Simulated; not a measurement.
Run report: HfNb₂O₂, geometry relaxation (part 1 of 2)

System: HfNb₂O₂ (5 atoms in the cell).
Method: DFT PBE, scalar-relativistic, plane waves, PAW, no spin polarisation.

The structure was made by a generator, so it may or may not be a known phase. Figures and captions count atoms from 1; the log counts them from 0 in places.

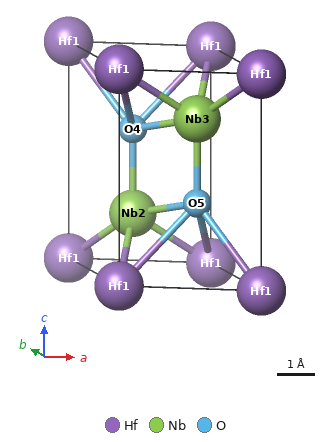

Fig. 1: The starting structure (ball-and-stick view of the cell of the calculation, seen slightly off an axis; atoms are numbered from 1 in the order of the input).

### The input
```yaml
crystal:
  lattice:
    - [3.93284654, 0.0, 0.0]
    - [-1.96642327, 3.40594501, 0.0]
    - [0.0, 0.0, 6.03462404]
  atoms:
    - { symbol: Hf, position: [0.0, 0.0, 0.0] }
    - { symbol: Nb, position: [0.33333333, 0.66666667, 0.257047] }
    - { symbol: Nb, position: [0.66666667, 0.33333333, 0.742953] }
    - { symbol: O, position: [0.33333333, 0.66666667, 0.64654702] }
    - { symbol: O, position: [0.66666667, 0.33333333, 0.35345298] }
basis:
  ecutwfc: 420
kpoints:
  mp_grid: { grid: [6, 6, 4] }
hamiltonian:
  xc: pbe
scf:
  occupations: { method: gaussian, width: 0.1 }
  lower_state_search: "off"
output:
  forces: true
  stress: true
  eigenvalues: true
relax:
  adjacent_minimum: "off"
  f_tol: 0.04
  max_steps: 70
  cell: { stress_tol: 0.4 }
```

Run as:
```bash
dft run input.yaml --threads 1 --pin off --max-ram 2560MiB --backend cpu --events-out ev --progress --plain --runs-dir out
```

### Log
```
Engine: dft, x86_64-unknown-linux-gnu
Pseudopotentials: kind: paw
Pseudopotential: Hf, paw, valence charge 26, recommended cutoff 420 eV (normal), Hf.paw
Pseudopotential: Nb, paw, valence charge 13, recommended cutoff 420 eV (normal), Nb.paw
Pseudopotential: O, paw, valence charge 6, recommended cutoff 420 eV (normal), O.paw
Functional definition: PBE
  parameter kappa = 0.804
  parameter beta = 0.06672455060314922
  exchange = pbe_x(kappa = kappa, mu = beta*pi^2/3)
  correlation = pbe_c(beta = beta)
Crystal: 5 atoms, lattice volume = 80.834 Å³
Basis set: ecut = 420 eV, 1581 PW (Γ), exchange–correlation on 54×54×90 points (8 copies of the dense FFT grid, shifted against one another)
Bands: 39, of which v1, the nominal top of the filled ones, is band 32 counted from 1 (31 counted from 0)
Symmetry: 12 space group operations
Space group: P-3m1 (ITA 164), of the structure as read, at distance tolerance 4.3e-5 Å
k-points: 24 of 144
Non-local potential: Hf, projectors of the file, l = 0: 3, l = 1: 2, l = 2: 2, l = 3: 3
Non-local potential: Nb, projectors of the file, l = 0: 3, l = 1: 2, l = 2: 2, l = 3: 1
Non-local potential: O, projectors of the file, l = 0: 2, l = 1: 2, l = 2: 1
PAW form: soft (Blöchl's): semilocal exchange-correlation on the pseudo side does not see the compensation charge
PAW one-centre angular grid: Hf, 590 points (default); XC on 64 Gauss nodes
PAW one-centre angular grid: Nb, 590 points (default); XC on 64 Gauss nodes
PAW one-centre angular grid: O, 110 points (default); XC on 64 Gauss nodes
Initial density: superposition of atomic densities (neutral atoms: chi_scale 0, normalization atom), corrected by the library's trained network
Initial wavefunctions: pseudopotential atomic-orbital guess
Functional: x = pbe(κ = 0.804, μ = 0.2195149727645171), c = pbe(β = 0.06672455060314922)
SCF iter   1: F=—  HF=-25957.152922 eV  |F-HF|=—  |Δ(HF+E_count)|=         —  Δρ=8.19e-3  dr2=3.38e-2  ethr=1.77e-3  ⟨swp⟩=4.6  Hψ=3133  notcnv=0
preconditioner: auto → LDOS  [metal: Δε(μ)=0.049 eV  Ē_g=16.268 eV  σ=0.100 eV  W_gap=0.26  n_scr=22 (ndim 8)  ℏωp=31.5 eV  f_vac=0.021  D(μ)=6.43/eV (n_scr^D=72)  β→1.0]
SCF iter   2: F=—  HF=-25957.153688 eV  |F-HF|=—  |Δ(HF+E_count)|=   7.66e-4  Δρ=4.01e-3  dr2=2.25e-2  ethr=5.28e-5  ⟨swp⟩=2.1  Hψ=1978  notcnv=0  defer=25
SCF iter   3: F=—  HF=-25957.148704 eV  |F-HF|=—  |Δ(HF+E_count)|=   4.98e-3  Δρ=9.74e-4  dr2=9.50e-4  ethr=3.51e-5  ⟨swp⟩=2.0  Hψ=1600  notcnv=0  defer=25
SCF iter   4: F=—  HF=-25957.148796 eV  |F-HF|=—  |Δ(HF+E_count)|=   9.20e-5  Δρ=3.98e-4  dr2=3.00e-4  ethr=1.48e-6  ⟨swp⟩=2.0  Hψ=1603  notcnv=0  defer=25
SCF iter   5: F=—  HF=-25957.148771 eV  |F-HF|=—  |Δ(HF+E_count)|=   2.49e-5  Δρ=1.53e-4  dr2=3.50e-5  ethr=4.69e-7  ⟨swp⟩=2.4  Hψ=1390  notcnv=0  defer=25
SCF iter   6: F=—  HF=-25957.148776 eV  |F-HF|=—  |Δ(HF+E_count)|=   4.75e-6  Δρ=6.94e-5  dr2=2.74e-6  ethr=5.47e-8  ⟨swp⟩=2.0  Hψ=1679  notcnv=0  defer=25
SCF iter   7: F=—  HF=-25957.148772 eV  |F-HF|=—  |Δ(HF+E_count)|=   3.68e-6  Δρ=2.37e-5  dr2=5.66e-7  ethr=4.28e-9  ⟨swp⟩=2.1  Hψ=1684  notcnv=0  defer=25
SCF iter   8: F=-25957.148772 eV  HF=-25957.148772 eV  |F-HF|=1.50e-8  |Δ(HF+E_count)|=   1.62e-7  Δρ=4.95e-6  dr2=3.26e-8  ethr=1.56e-10  ⟨swp⟩=6.9  Hψ=3575  notcnv=0
SCF 1 converged in 8 iterations: F = -25957.148772 eV  dr2 = 3.26e-8
  greatest PAW one-centre occupation: 0.998 electrons in one spin orbital (limit 2), on the Hf atom at site 0 (counted from 0), in its partial waves of l = 0
relax step   1: F+E_penalty+E_count = -25957.14877213 eV  Δ(F+E_penalty+E_count) = +0.000e0 eV  max|allowed force component| = 3.243e0 eV/Å  Δτ_max = 0.0000 Å  P = -8.012 GPa  Ω = 80.834 Å³  (8 SCF iters, dr2 threshold 1.00e-7 eV, accepted)
Crystal: 5 atoms, lattice volume = 78.533 Å³
Basis set: ecut = 420 eV, 1557 PW (Γ), exchange–correlation on 54×54×90 points (8 copies of the dense FFT grid, shifted against one another)
Initial density: handed on by an earlier stage of this run
Initial wavefunctions: those handed on with the density
iter 1 solved again at ethr=8.17e-4 eV; its pass at ethr=3.10e-3 eV (dr2=5.23e-1 eV) is discarded
SCF iter   1: F=—  HF=-25958.567091 eV  |F-HF|=—  |Δ(HF+E_count)|=         —  Δρ=2.40e-2  dr2=5.21e-1  ethr=8.17e-4  ⟨swp⟩=1.0  Hψ=4710  notcnv=0
preconditioner: auto → Kerker (q_TF=auto, 2.637 Å⁻¹)  [metal: Δε(μ)=0.028 eV  Ē_g=16.511 eV  σ=0.100 eV  W_gap=0.15  n_scr=22 (ndim 8)  ℏωp=31.9 eV  f_vac=0.008  D(μ)=5.02/eV (n_scr^D=42)]
SCF iter   2: F=—  HF=-25958.525226 eV  |F-HF|=—  |Δ(HF+E_count)|=   4.19e-2  Δρ=1.29e-2  dr2=1.61e-1  ethr=8.15e-4  ⟨swp⟩=2.0  Hψ=1100  notcnv=0
SCF iter   3: F=—  HF=-25958.510828 eV  |F-HF|=—  |Δ(HF+E_count)|=   1.44e-2  Δρ=2.43e-3  dr2=7.15e-3  ethr=2.51e-4  ⟨swp⟩=2.3  Hψ=1459  notcnv=0
SCF iter   4: F=—  HF=-25958.508709 eV  |F-HF|=—  |Δ(HF+E_count)|=   2.12e-3  Δρ=1.55e-3  dr2=1.77e-3  ethr=1.12e-5  ⟨swp⟩=2.0  Hψ=1722  notcnv=0  defer=1
SCF iter   5: F=—  HF=-25958.508061 eV  |F-HF|=—  |Δ(HF+E_count)|=   6.48e-4  Δρ=5.75e-4  dr2=3.37e-4  ethr=2.77e-6  ⟨swp⟩=2.1  Hψ=1364  notcnv=0  defer=1
SCF iter   6: F=—  HF=-25958.507967 eV  |F-HF|=—  |Δ(HF+E_count)|=   9.35e-5  Δρ=1.56e-4  dr2=4.19e-5  ethr=5.27e-7  ⟨swp⟩=1.7  Hψ=969  notcnv=0  defer=1
SCF iter   7: F=—  HF=-25958.507966 eV  |F-HF|=—  |Δ(HF+E_count)|=   8.13e-7  Δρ=5.80e-5  dr2=7.45e-6  ethr=6.55e-8  ⟨swp⟩=2.1  Hψ=1684  notcnv=0  defer=1
SCF iter   8: F=—  HF=-25958.507965 eV  |F-HF|=—  |Δ(HF+E_count)|=   9.14e-7  Δρ=1.86e-5  dr2=4.74e-7  ethr=7.81e-10  ⟨swp⟩=4.0  Hψ=4101  notcnv=0
SCF iter   9: F=-25958.507965 eV  HF=-25958.507965 eV  |F-HF|=4.12e-8  |Δ(HF+E_count)|=   4.89e-8  Δρ=6.79e-6  dr2=8.22e-8  ethr=7.40e-10  ⟨swp⟩=4.0  Hψ=3156  notcnv=0
SCF 2 converged in 9 iterations: F = -25958.507965 eV  dr2 = 8.22e-8
relax step   2: F+E_penalty+E_count = -25958.50796520 eV  Δ(F+E_penalty+E_count) = -1.359e0 eV  max|allowed force component| = 2.114e0 eV/Å  Δτ_max = 0.1949 Å  P = -5.025 GPa  Ω = 78.533 Å³  energy of the carried Pulay correction = +4.553e-3 eV  (9 SCF iters, dr2 threshold 5.00e-7 eV, accepted)
[... from here on the SCF iterations and repeated set-up lines of each step are left out, up to the last step ...]
SCF 3 converged in 9 iterations: F = -25959.519081 eV  dr2 = 8.91e-8
relax step   3: F+E_penalty+E_count = -25959.51908087 eV  Δ(F+E_penalty+E_count) = -1.011e0 eV  max|allowed force component| = 1.474e0 eV/Å  Δτ_max = 0.1949 Å  P = +1.905 GPa  Ω = 75.909 Å³  energy of the carried Pulay correction = +9.909e-3 eV  (9 SCF iters, dr2 threshold 5.00e-7 eV, accepted)
SCF 4 converged in 10 iterations: F = -25960.406421 eV  dr2 = 4.37e-8
relax step   4: F+E_penalty+E_count = -25960.40642109 eV  Δ(F+E_penalty+E_count) = -8.873e-1 eV  max|allowed force component| = 1.413e0 eV/Å  Δτ_max = 0.1297 Å  P = -0.536 GPa  Ω = 75.786 Å³  energy of the carried Pulay correction = +1.016e-2 eV  (10 SCF iters, dr2 threshold 5.00e-7 eV, accepted)
SCF 5 converged in 10 iterations: F = -25960.924972 eV  dr2 = 1.62e-8
relax step   5: F+E_penalty+E_count = -25960.92497160 eV  Δ(F+E_penalty+E_count) = -5.186e-1 eV  max|allowed force component| = 1.173e0 eV/Å  Δτ_max = 0.1951 Å  P = -1.177 GPa  Ω = 73.884 Å³  energy of the carried Pulay correction = +1.417e-2 eV  (10 SCF iters, dr2 threshold 5.00e-7 eV, accepted)
SCF 6 converged in 8 iterations: F = -25961.017605 eV  dr2 = 1.27e-8
relax step   6: F+E_penalty+E_count = -25961.01760476 eV  Δ(F+E_penalty+E_count) = -9.263e-2 eV  max|allowed force component| = 5.155e-1 eV/Å  Δτ_max = 0.0621 Å  P = +0.556 GPa  Ω = 72.687 Å³  energy of the carried Pulay correction = +1.674e-2 eV  (8 SCF iters, dr2 threshold 5.00e-7 eV, accepted)
SCF 7 converged in 9 iterations: F = -25961.072865 eV  dr2 = 1.03e-8
relax step   7: F+E_penalty+E_count = -25961.07286452 eV  Δ(F+E_penalty+E_count) = -5.526e-2 eV  max|allowed force component| = 1.162e-1 eV/Å  Δτ_max = 0.1034 Å  P = +0.637 GPa  Ω = 71.094 Å³  energy of the carried Pulay correction = +2.022e-2 eV  (9 SCF iters, dr2 threshold 5.00e-7 eV, accepted)
SCF 8 converged in 7 iterations: F = -25961.086069 eV  dr2 = 1.21e-7
relax step   8: F+E_penalty+E_count = -25961.08606888 eV  Δ(F+E_penalty+E_count) = -1.320e-2 eV  max|allowed force component| = 2.309e-1 eV/Å  Δτ_max = 0.0426 Å  P = -1.457 GPa  Ω = 71.727 Å³  energy of the carried Pulay correction = +1.883e-2 eV  (7 SCF iters, dr2 threshold 5.00e-7 eV, accepted)
SCF 9 converged in 7 iterations: F = -25961.096996 eV  dr2 = 3.56e-8
relax step   9: F+E_penalty+E_count = -25961.09699584 eV  Δ(F+E_penalty+E_count) = -1.093e-2 eV  max|allowed force component| = 7.066e-2 eV/Å  Δτ_max = 0.0209 Å  P = +0.101 GPa  Ω = 70.916 Å³  energy of the carried Pulay correction = +2.061e-2 eV  (7 SCF iters, dr2 threshold 5.00e-7 eV, accepted)
SCF 10 converged in 9 iterations: F = -25961.107442 eV  dr2 = 9.87e-9
relax step  10: F+E_penalty+E_count = -25961.10744229 eV  Δ(F+E_penalty+E_count) = -1.045e-2 eV  max|allowed force component| = 1.350e-1 eV/Å  Δτ_max = 0.0493 Å  P = +0.650 GPa  Ω = 70.255 Å³  energy of the carried Pulay correction = +2.209e-2 eV  (9 SCF iters, dr2 threshold 3.12e-7 eV, accepted)
SCF 11 converged in 8 iterations: F = -25961.228382 eV  dr2 = 1.43e-7
relax step  11: F+E_penalty+E_count = -25961.22838207 eV  Δ(F+E_penalty+E_count) = -1.209e-1 eV  max|allowed force component| = 1.079e0 eV/Å  Δτ_max = 0.1956 Å  P = +2.210 GPa  Ω = 68.277 Å³  energy of the carried Pulay correction = +2.656e-2 eV  (8 SCF iters, dr2 threshold 5.00e-7 eV, accepted)
SCF 12 converged in 8 iterations: F = -25961.665595 eV  dr2 = 3.16e-7
relax step  12: F+E_penalty+E_count = -25961.66559542 eV  Δ(F+E_penalty+E_count) = -4.372e-1 eV  max|allowed force component| = 2.053e0 eV/Å  Δτ_max = 0.1924 Å  P = +1.189 GPa  Ω = 66.851 Å³  energy of the carried Pulay correction = +2.987e-2 eV  (8 SCF iters, dr2 threshold 5.00e-7 eV, accepted)
SCF 13 converged in 10 iterations: F = -25962.415268 eV  dr2 = 4.85e-8
relax step  13: F+E_penalty+E_count = -25962.41526837 eV  Δ(F+E_penalty+E_count) = -7.497e-1 eV  max|allowed force component| = 2.124e0 eV/Å  Δτ_max = 0.1950 Å  P = +3.105 GPa  Ω = 65.276 Å³  energy of the carried Pulay correction = +3.359e-2 eV  (10 SCF iters, dr2 threshold 5.00e-7 eV, accepted)
SCF 14 converged in 10 iterations: F = -25962.672510 eV  dr2 = 1.01e-7
relax step  14: F+E_penalty+E_count = -25962.67251047 eV  Δ(F+E_penalty+E_count) = -2.572e-1 eV  max|allowed force component| = 1.452e0 eV/Å  Δτ_max = 0.1927 Å  P = +12.902 GPa  Ω = 63.993 Å³  energy of the carried Pulay correction = +3.668e-2 eV  (10 SCF iters, dr2 threshold 5.00e-7 eV, accepted)
SCF 15 converged in 9 iterations: F = -25962.075850 eV  dr2 = 1.54e-7
relax step  15: F+E_penalty+E_count = -25962.07585000 eV  Δ(F+E_penalty+E_count) = +5.967e-1 eV  max|allowed force component| = 2.338e0 eV/Å  Δτ_max = 0.1918 Å  P = -9.614 GPa  Ω = 70.373 Å³  energy of the carried Pulay correction = +2.182e-2 eV  (9 SCF iters, dr2 threshold 5.00e-7 eV, rejected (line search))
SCF 16 converged in 10 iterations: F = -25962.845942 eV  dr2 = 1.42e-9
relax step  16: F+E_penalty+E_count = -25962.84594196 eV  Δ(F+E_penalty+E_count) = -1.734e-1 eV  max|allowed force component| = 6.197e-1 eV/Å  Δτ_max = 0.0931 Å  P = -3.257 GPa  Ω = 67.294 Å³  energy of the carried Pulay correction = +2.883e-2 eV  (10 SCF iters, accepted)
SCF 17 converged in 9 iterations: F = -25962.867476 eV  dr2 = 2.03e-8
relax step  17: F+E_penalty+E_count = -25962.86747577 eV  Δ(F+E_penalty+E_count) = -2.153e-2 eV  max|allowed force component| = 3.341e-1 eV/Å  Δτ_max = 0.0644 Å  P = -3.787 GPa  Ω = 67.838 Å³  energy of the carried Pulay correction = +2.757e-2 eV  (9 SCF iters, dr2 threshold 5.00e-7 eV, accepted)
SCF 18 converged in 7 iterations: F = -25962.897852 eV  dr2 = 2.09e-7
relax step  18: F+E_penalty+E_count = -25962.89785157 eV  Δ(F+E_penalty+E_count) = -3.038e-2 eV  max|allowed force component| = 6.523e-2 eV/Å  Δτ_max = 0.0236 Å  P = +0.566 GPa  Ω = 66.225 Å³  energy of the carried Pulay correction = +3.134e-2 eV  (7 SCF iters, dr2 threshold 5.00e-7 eV, accepted)
SCF 19 converged in 8 iterations: F = -25962.897892 eV  dr2 = 2.35e-8
relax step  19: F+E_penalty+E_count = -25962.89789181 eV  Δ(F+E_penalty+E_count) = -4.024e-5 eV  max|allowed force component| = 4.080e-2 eV/Å  Δτ_max = 0.0124 Å  P = -0.100 GPa  Ω = 66.569 Å³  energy of the carried Pulay correction = +3.053e-2 eV  (8 SCF iters, dr2 threshold 5.00e-7 eV, accepted)
SCF 20 converged in 8 iterations: F = -25962.898332 eV  dr2 = 7.09e-9
relax step  20: F+E_penalty+E_count = -25962.89833169 eV  Δ(F+E_penalty+E_count) = -4.399e-4 eV  max|allowed force component| = 8.460e-4 eV/Å  Δτ_max = 0.0042 Å  P = -0.003 GPa  Ω = 66.491 Å³  energy of the carried Pulay correction = +3.071e-2 eV  (8 SCF iters, dr2 threshold 1.04e-7 eV, accepted)
SCF 21 converged in 7 iterations: F = -25962.957661 eV  dr2 = 3.87e-10
relax step  21: F+E_penalty+E_count = -25962.95766110 eV  Δ(F+E_penalty+E_count) = -5.933e-2 eV  max|allowed force component| = 5.066e-3 eV/Å  Δτ_max = 0.0000 Å  P = +0.970 GPa  Ω = 66.491 Å³  stress off target by 3.11e0 GPa  SCF on the basis re-selected at this cell (its energy is not comparable with the rows above)  (7 SCF iters)
SCF 22 converged in 6 iterations: F = -25962.966523 eV  dr2 = 1.09e-7
relax step  22: F+E_penalty+E_count = -25962.96652265 eV  Δ(F+E_penalty+E_count) = -8.862e-3 eV  max|allowed force component| = 1.532e-2 eV/Å  Δτ_max = 0.0068 Å  P = +0.375 GPa  Ω = 66.757 Å³  energy of the carried Pulay correction = -6.380e-4 eV  (6 SCF iters, dr2 threshold 5.00e-7 eV, accepted)
SCF 23 converged in 6 iterations: F = -25962.966361 eV  dr2 = 4.34e-8
relax step  23: F+E_penalty+E_count = -25962.96636108 eV  Δ(F+E_penalty+E_count) = +1.616e-4 eV  max|allowed force component| = 1.666e-3 eV/Å  Δτ_max = 0.0037 Å  P = -0.021 GPa  Ω = 66.944 Å³  energy of the carried Pulay correction = -1.133e-3 eV  (6 SCF iters, dr2 threshold 4.75e-7 eV, accepted)
Basis set: ecut = 420 eV, 1321 PW (Γ), exchange–correlation on 48×48×100 points (8 copies of the dense FFT grid, shifted against one another)
iter 1 solved again at ethr=1.28e-7 eV; its pass at ethr=3.10e-3 eV (dr2=8.21e-5 eV) is discarded
SCF iter   1: F=—  HF=-25962.967790 eV  |F-HF|=—  |Δ(HF+E_count)|=         —  Δρ=1.25e-4  dr2=1.12e-6  ethr=1.28e-7  ⟨swp⟩=3.1  Hψ=5450  notcnv=0
preconditioner: auto → Kerker (q_TF=auto, 2.708 Å⁻¹)  [metal: Δε(μ)=0.028 eV  Ē_g=18.220 eV  σ=0.100 eV  W_gap=0.16  n_scr=24 (ndim 8)  ℏωp=34.6 eV  f_vac=0.000  D(μ)=2.42/eV (n_scr^D=22)]
SCF iter   2: F=—  HF=-25962.967872 eV  |F-HF|=—  |Δ(HF+E_count)|=   8.15e-5  Δρ=6.35e-5  dr2=2.66e-7  ethr=1.75e-9  ⟨swp⟩=2.0  Hψ=1518  notcnv=0
SCF iter   3: F=—  HF=-25962.967875 eV  |F-HF|=—  |Δ(HF+E_count)|=   3.03e-6  Δρ=1.03e-5  dr2=2.39e-8  ethr=4.15e-10  ⟨swp⟩=2.1  Hψ=1627  notcnv=0
SCF iter   4: F=—  HF=-25962.967875 eV  |F-HF|=—  |Δ(HF+E_count)|=   4.38e-8  Δρ=2.90e-6  dr2=4.72e-9  ethr=3.73e-11  ⟨swp⟩=2.1  Hψ=1623  notcnv=0
iter 5 did not close the SCF: its close was put off for the readings that it lacked (scf_convergence_deferred on its scf_iter line)
SCF iter   5: F=-25962.967875 eV  HF=-25962.967875 eV  |F-HF|=9.13e-10  |Δ(HF+E_count)|=   1.02e-9  Δρ=1.10e-6  dr2=1.68e-9  ethr=7.37e-12  ⟨swp⟩=2.0  Hψ=1594  notcnv=0
SCF iter   6: F=-25962.967875 eV  HF=-25962.967875 eV  |F-HF|=4.73e-11  |Δ(HF+E_count)|=  4.00e-11  Δρ=1.83e-7  dr2=5.44e-11  ethr=2.62e-12  ⟨swp⟩=2.7  Hψ=3288  notcnv=0
SCF 24 converged in 6 iterations: F = -25962.967875 eV  dr2 = 5.44e-11
relax step  24: F+E_penalty+E_count = -25962.96787475 eV  Δ(F+E_penalty+E_count) = -1.514e-3 eV  max|allowed force component| = 1.528e-3 eV/Å  Δτ_max = 0.0000 Å  P = +0.018 GPa  Ω = 66.944 Å³  stress off target by 9.78e-2 GPa  SCF on the basis re-selected at this cell (its energy is not comparable with the rows above)  (6 SCF iters)
```

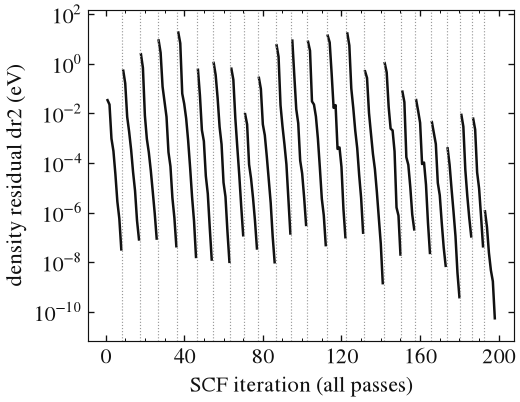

Fig. 2: Convergence of the self-consistent field: density residual dr2 against the SCF iteration. The dotted lines part the SCF passes of the relaxation: geometry steps, rejected trials and re-solves on a re-selected basis. The 24 passes take 6 to 10 iterations each, 198 in all.

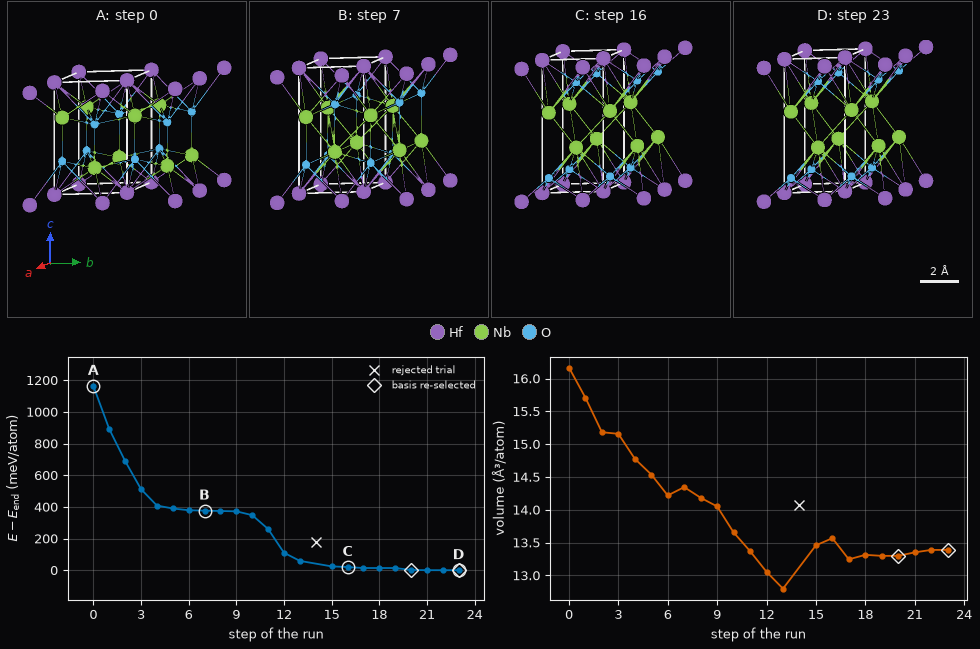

Fig. 3: Frames of the relaxation (ball-and-stick view of the cell of the calculation, repeated 2 × 2 × 1, seen slightly off an axis) above the curves, on which the letters mark them (the first geometry is step 0 here and step 1 in the log).

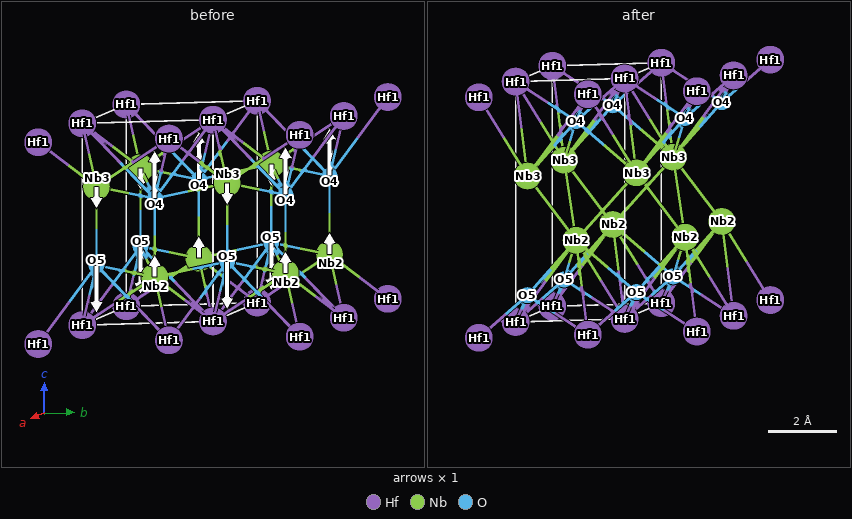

Fig. 4: Before (left) and after (right) the relaxation, at one scale (ball-and-stick view of the cell of the calculation, repeated 2 × 2 × 1, seen slightly off an axis). The white arrows give the displacements (without the part carried along by the change of the cell), at true length. The largest moves relative to the cell, 1.46 Å, are those of O4 and O5. Largest moves by element: O 1.46 Å, Nb 0.69 Å. Hf stays in place. Cell: a = b 3.933 → 3.279 Å (−16.6 %), c 6.035 → 7.191 Å (+19.2 %). Volume −17.2 %. Among the contacts that change: Nb2–O4 2.350 → 3.566 Å, Hf1–O4 3.115 → 2.182 Å, Nb2–Nb3 3.709 → 2.834 Å, Hf1–Nb2 2.750 → 3.168 Å. New bonds form: Hf1–O4 (3.12 → 2.18 Å), Hf1–O5 (3.12 → 2.18 Å). Bonds break: Nb2–O4 (2.35 → 3.57 Å), Nb3–O5 (2.35 → 3.57 Å). Among the angles that change: Hf1–Nb2–O5 160.0° → 89.1°, Hf1–O5–Nb2 122.4° → 172.2°, Hf1–Nb2–O5 74.9° → 43.5°. The space group stays P-3m1 (No. 164). Over 21 geometry steps the energy falls by 1164 meV per atom. The largest force component goes from 3.2 to 0.0015 eV/Å. Pressure: −8.01 GPa at the start and 0.02 GPa at the end. The line search rejected the trial step at point 14 (counted from 0) and went back. The basis was re-selected once at an unchanged geometry, which shifts the energy a little without any move. The energy change given includes the shifts at the re-selections in mid-walk, which come without any move. A last SCF at the same geometry on a re-selected plane-wave basis shifts the energy by −0.3 meV per atom. (Atoms are counted from 1 in the order of the input.)

Run time: the PBE cell relaxation behind this (5 atoms in its input) took 2.3 min on one thread of Intel Xeon Platinum 8375C (Ice Lake), with a peak memory of 0.44 GiB. The host was shared, and the program was a development build.
